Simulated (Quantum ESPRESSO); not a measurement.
**LaC2: single-point calculation (part 1 of 2)**

- system: LaC2 (I4/mmm, 3 atoms in the cell)
- method: Kohn-Sham DFT of a periodic cell, r2SCAN, SG15 PBE 1.2, no spin polarisation (Quantum ESPRESSO 7.5)

The structure derives from an entry of the Crystallography Open Database. The volume is scaled by 0.98.

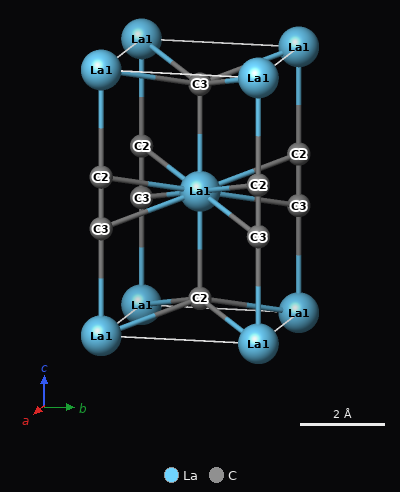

Figure 1. The structure (ball-and-stick view of the cell 2 times as large as that of the calculation, set on its symmetry axes, seen slightly off an axis; atoms are numbered from 1 in the order of the input). An atom can appear more than once, as a periodic image. Near neighbours in the periodic cell (some may lie outside the picture): La has 10 C at 2.63 to 2.83 Å; C has 1 C at 1.27 Å and 5 La at 2.63 to 2.83 Å.

### Input
```
&CONTROL
  calculation = 'scf'
  prefix = 'pwscf'
  outdir = './tmp'
  pseudo_dir = './pseudo'
  tprnfor = .true.
  tstress = .true.
  disk_io = 'nowf'
/
&SYSTEM
  ibrav = 0
  nat = 3
  ntyp = 2
  ecutwfc = 88
  nbnd = 16
  input_dft = 'r2scan'
  occupations = 'smearing'
  smearing = 'fd'
  degauss = 0.00367493
  nosym = .true.
  nr1 = 60
  nr2 = 60
  nr3 = 60
/
&ELECTRONS
  conv_thr = 1d-08
  electron_maxstep = 120
  mixing_beta = 0.5
/
ATOMIC_SPECIES
La   138.9055 La_ONCV_PBE-1.2.upf
C     12.0110 C_ONCV_PBE-1.2.upf
CELL_PARAMETERS angstrom
  -1.9537982599    1.9537982599    3.2639456442
   1.9537982599   -1.9537982599    3.2639456442
   1.9537982599    1.9537982599   -3.2639456442
ATOMIC_POSITIONS crystal
La     0.0000000000    0.0000000000    0.0000000000
C      0.5970000000    0.5970000000    0.0000000000
C      0.4030000000    0.4030000000    0.0000000000
K_POINTS automatic
4 4 4 0 0 0
```

Launch command:
```bash
OMP_NUM_THREADS=1 mpirun -n 2 pw.x -nk 2 -in pw.in > pw.out
```

### The program's output
```
This program is part of the open-source Quantum ESPRESSO suite
     for quantum simulation of materials; please cite
         "P. Giannozzi et al., J. Phys.:Condens. Matter 21 395502 (2009);
         "P. Giannozzi et al., J. Phys.:Condens. Matter 29 465901 (2017);
         "P. Giannozzi et al., J. Chem. Phys. 152 154105 (2020);
          URL
     in publications or presentations arising from this work. More details at

     IMPORTANT: XC functional enforced from input :
     Exchange-correlation= R2SCAN
                           (   0   0   0   0   0 497 498)
     Any further DFT definition will be discarded
     Please, verify this is what you really want

     K-points division:     npool     =       2
     Subspace diagonalization in iterative solution of the eigenvalue problem:
     a serial algorithm will be used

     G-vector sticks info
     --------------------
     sticks:   dense  smooth     PW     G-vecs:    dense   smooth      PW
     Sum        1811    1811    581                37493    37493    6957

     Using Slab Decomposition

     bravais-lattice index     =            0
     lattice parameter (alat)  =       8.0813  a.u.
     unit-cell volume          =     336.3248 (a.u.)^3
     number of atoms/cell      =            3
     number of atomic types    =            2
     number of electrons       =        19.00
     number of Kohn-Sham states=           16
     kinetic-energy cutoff     =      88.0000  Ry
     charge density cutoff     =     352.0000  Ry
     scf convergence threshold =      1.0E-08
     mixing beta               =       0.5000
     number of iterations used =            8  plain     mixing
     Exchange-correlation= R2SCAN
                           (   0   0   0   0   0 497 498)

     celldm(1)=   8.081313  celldm(2)=   0.000000  celldm(3)=   0.000000
     celldm(4)=   0.000000  celldm(5)=   0.000000  celldm(6)=   0.000000

     crystal axes: (cart. coord. in units of alat)
               a(1) = (  -0.456874   0.456874   0.763238 )
               a(2) = (   0.456874  -0.456874   0.763238 )
               a(3) = (   0.456874   0.456874  -0.763238 )

     reciprocal axes: (cart. coord. in units 2 pi/alat)
               b(1) = (  0.000000  1.094393  0.655104 )
               b(2) = (  1.094393  0.000000  0.655104 )
               b(3) = (  1.094393  1.094393  0.000000 )

     PseudoPot. # 1 for La read from file:
     La_ONCV_PBE-1.2.upf
     Pseudo is Norm-conserving, Zval = 11.0
     Generated using ONCVPSP code by D. R. Hamann
     Using radial grid of  602 points,  8 beta functions with:
                l(1) =   0
                l(2) =   0
                l(3) =   1
                l(4) =   1
                l(5) =   2
                l(6) =   2
                l(7) =   3
                l(8) =   3

     PseudoPot. # 2 for C  read from file:
     C_ONCV_PBE-1.2.upf
     Pseudo is Norm-conserving, Zval =  4.0
     Generated using ONCVPSP code by D. R. Hamann
     Using radial grid of  602 points,  4 beta functions with:
                l(1) =   0
                l(2) =   0
                l(3) =   1
                l(4) =   1

     atomic species   valence    mass     pseudopotential
     La               11.00   138.90550     La( 1.00)
     C                 4.00    12.01100     C ( 1.00)

     No symmetry found

   Cartesian axes

     site n.     atom                  positions (alat units)
         1        La     tau(   1) = (   0.0000000   0.0000000   0.0000000  )
         2        C      tau(   2) = (  -0.0000000  -0.0000000   0.9113059  )
         3        C      tau(   3) = (  -0.0000000  -0.0000000   0.6151696  )

     number of k points=    36  Fermi-Dirac smearing, width (Ry)=  0.0037
                       cart. coord. in units 2pi/alat
        k(    1) = (   0.0000000   0.0000000   0.0000000), wk =   0.0312500
        k(    2) = (   0.2735983   0.2735983   0.0000000), wk =   0.0625000
        k(    3) = (  -0.5471966  -0.5471966   0.0000000), wk =   0.0312500
        k(    4) = (   0.2735983   0.0000000   0.1637760), wk =   0.0625000
        k(    5) = (   0.5471966   0.2735983   0.1637760), wk =   0.0625000
        k(    6) = (  -0.2735983  -0.5471966   0.1637760), wk =   0.0625000
        k(    7) = (   0.0000000  -0.2735983   0.1637760), wk =   0.0625000
        k(    8) = (  -0.5471966  -0.0000000  -0.3275519), wk =   0.0312500
        k(    9) = (  -0.2735983   0.2735983  -0.3275519), wk =   0.0625000
        k(   10) = (  -1.0943931  -0.5471966  -0.3275519), wk =   0.0312500
        k(   11) = (   0.0000000   0.2735983   0.1637760), wk =   0.0625000
        k(   12) = (   0.2735983   0.5471966   0.1637760), wk =   0.0625000
        k(   13) = (  -0.5471966  -0.2735983   0.1637760), wk =   0.0625000
        k(   14) = (  -0.2735983   0.0000000   0.1637760), wk =   0.0625000
        k(   15) = (   0.2735983   0.2735983   0.3275519), wk =   0.0625000
        k(   16) = (   0.5471966   0.5471966   0.3275519), wk =   0.0625000
        k(   17) = (  -0.2735983  -0.2735983   0.3275519), wk =   0.0625000
        k(   18) = (   0.0000000   0.0000000   0.3275519), wk =   0.0625000
        k(   19) = (  -0.5471966   0.2735983  -0.1637760), wk =   0.0625000
        k(   20) = (  -0.2735983   0.5471966  -0.1637760), wk =   0.0625000
        k(   21) = (  -1.0943931  -0.2735983  -0.1637760), wk =   0.0625000
        k(   22) = (  -0.8207948   0.0000000  -0.1637760), wk =   0.0625000
        k(   23) = (  -0.2735983   0.2735983   0.0000000), wk =   0.0625000
        k(   24) = (   0.0000000   0.5471966   0.0000000), wk =   0.0625000
        k(   25) = (  -0.8207948  -0.2735983   0.0000000), wk =   0.0625000
        k(   26) = (  -0.5471966   0.0000000   0.0000000), wk =   0.0625000
        k(   27) = (  -0.0000000  -0.5471966  -0.3275519), wk =   0.0312500
        k(   28) = (   0.2735983  -0.2735983  -0.3275519), wk =   0.0625000
        k(   29) = (  -0.5471966  -1.0943931  -0.3275519), wk =   0.0312500
        k(   30) = (   0.2735983  -0.5471966  -0.1637760), wk =   0.0625000
        k(   31) = (   0.5471966  -0.2735983  -0.1637760), wk =   0.0625000
        k(   32) = (  -0.2735983  -1.0943931  -0.1637760), wk =   0.0625000
        k(   33) = (   0.0000000  -0.8207948  -0.1637760), wk =   0.0625000
        k(   34) = (  -0.5471966  -0.5471966  -0.6551038), wk =   0.0312500
        k(   35) = (  -0.2735983  -0.2735983  -0.6551038), wk =   0.0625000
        k(   36) = (  -1.0943931  -1.0943931  -0.6551038), wk =   0.0312500

     Dense  grid:    37493 G-vectors     FFT dimensions: (  60,  60,  60)

     WARNING: libxc functional with ID  497 depends
      on external parameters: check the user_guide of
      QE if you need to modify them or to check their
      default values.

     WARNING: libxc functional with ID  498 depends
      on external parameters: check the user_guide of
      QE if you need to modify them or to check their
      default values.

     Initial potential from superposition of free atoms

     starting charge      18.6854, renormalised to      19.0000
     Starting wfcs are random

     Self-consistent Calculation

     iteration #  1     ecut=    88.00 Ry     beta= 0.50
     Davidson diagonalization with overlap
     ethr =  1.00E-02,  avg # of iterations =  9.7

     total energy              =     -86.52752607 Ry
     estimated scf accuracy    <       3.69427121 Ry

     iteration #  2     ecut=    88.00 Ry     beta= 0.50
     Davidson diagonalization with overlap
     ethr =  1.00E-02,  avg # of iterations =  1.6

     total energy              =     -86.72134257 Ry
     estimated scf accuracy    <       0.41556295 Ry

     iteration #  3     ecut=    88.00 Ry     beta= 0.50
     Davidson diagonalization with overlap
     ethr =  2.19E-03,  avg # of iterations =  1.6

     total energy              =     -86.73803311 Ry
     estimated scf accuracy    <       0.08001241 Ry

     iteration #  4     ecut=    88.00 Ry     beta= 0.50
     Davidson diagonalization with overlap
     ethr =  4.21E-04,  avg # of iterations =  6.8

     total energy              =     -86.74423616 Ry
     estimated scf accuracy    <       0.00073007 Ry

     iteration #  5     ecut=    88.00 Ry     beta= 0.50
     Davidson diagonalization with overlap
     c_bands:  1 eigenvalues not converged
     c_bands:  3 eigenvalues not converged
     c_bands:  2 eigenvalues not converged
     c_bands:  2 eigenvalues not converged
     c_bands:  2 eigenvalues not converged
     c_bands:  2 eigenvalues not converged
     c_bands:  1 eigenvalues not converged
     c_bands:  2 eigenvalues not converged
     c_bands:  1 eigenvalues not converged
     c_bands:  3 eigenvalues not converged
     c_bands:  3 eigenvalues not converged
     c_bands:  2 eigenvalues not converged
     c_bands:  2 eigenvalues not converged
     c_bands:  2 eigenvalues not converged
     c_bands:  3 eigenvalues not converged
     c_bands:  2 eigenvalues not converged
     c_bands:  2 eigenvalues not converged
     ethr =  3.84E-06,  avg # of iterations = 20.0

     total energy              =     -86.74794834 Ry
     estimated scf accuracy    <       0.00072334 Ry

     iteration #  6     ecut=    88.00 Ry     beta= 0.50
     Davidson diagonalization with overlap
     c_bands:  2 eigenvalues not converged
     c_bands:  1 eigenvalues not converged
     c_bands:  1 eigenvalues not converged
     c_bands:  1 eigenvalues not converged
     c_bands:  1 eigenvalues not converged
     c_bands:  1 eigenvalues not converged
     c_bands:  1 eigenvalues not converged
     c_bands:  1 eigenvalues not converged
     c_bands:  2 eigenvalues not converged
     ethr =  3.81E-06,  avg # of iterations = 16.5

     total energy              =     -86.74782650 Ry
     estimated scf accuracy    <       0.00122335 Ry

     iteration #  7     ecut=    88.00 Ry     beta= 0.50
     Davidson diagonalization with overlap
     c_bands:  1 eigenvalues not converged
     c_bands:  1 eigenvalues not converged
     c_bands:  1 eigenvalues not converged
     ethr =  3.81E-06,  avg # of iterations =  5.7

     total energy              =     -86.74788504 Ry
     estimated scf accuracy    <       0.00000524 Ry

     iteration #  8     ecut=    88.00 Ry     beta= 0.50
     Davidson diagonalization with overlap
     c_bands:  1 eigenvalues not converged
     c_bands:  1 eigenvalues not converged
     c_bands:  2 eigenvalues not converged
     ethr =  2.76E-08,  avg # of iterations =  9.6

     total energy              =     -86.74789174 Ry
     estimated scf accuracy    <       0.00000799 Ry

     iteration #  9     ecut=    88.00 Ry     beta= 0.50
     Davidson diagonalization with overlap
     ethr =  2.76E-08,  avg # of iterations =  2.0

     total energy              =     -86.74789208 Ry
     estimated scf accuracy    <       0.00000084 Ry

     iteration # 10     ecut=    88.00 Ry     beta= 0.50
     Davidson diagonalization with overlap
     ethr =  4.43E-09,  avg # of iterations =  2.1

     total energy              =     -86.74789214 Ry
     estimated scf accuracy    <       0.00000015 Ry

     iteration # 11     ecut=    88.00 Ry     beta= 0.50
     Davidson diagonalization with overlap
     c_bands:  1 eigenvalues not converged
     ethr =  7.68E-10,  avg # of iterations =  4.7

     End of self-consistent calculation

          k = 0.0000 0.0000 0.0000 (  4651 PWs)   bands (ev):

   -23.2253  -6.0643  -6.0643  -5.9353  -5.2716   5.2739   5.6170   7.3515
     7.3515  10.7859  10.7859  11.4865  13.7799  14.3514  15.1353  16.7772

          k = 0.2736 0.2736 0.0000 (  4674 PWs)   bands (ev):
```

The r2SCAN single point behind this (3 atoms in its input) needed 3 min of wall time on 2 MPI ranks of Arm Neoverse V2. The host was shared, so the time is rough.
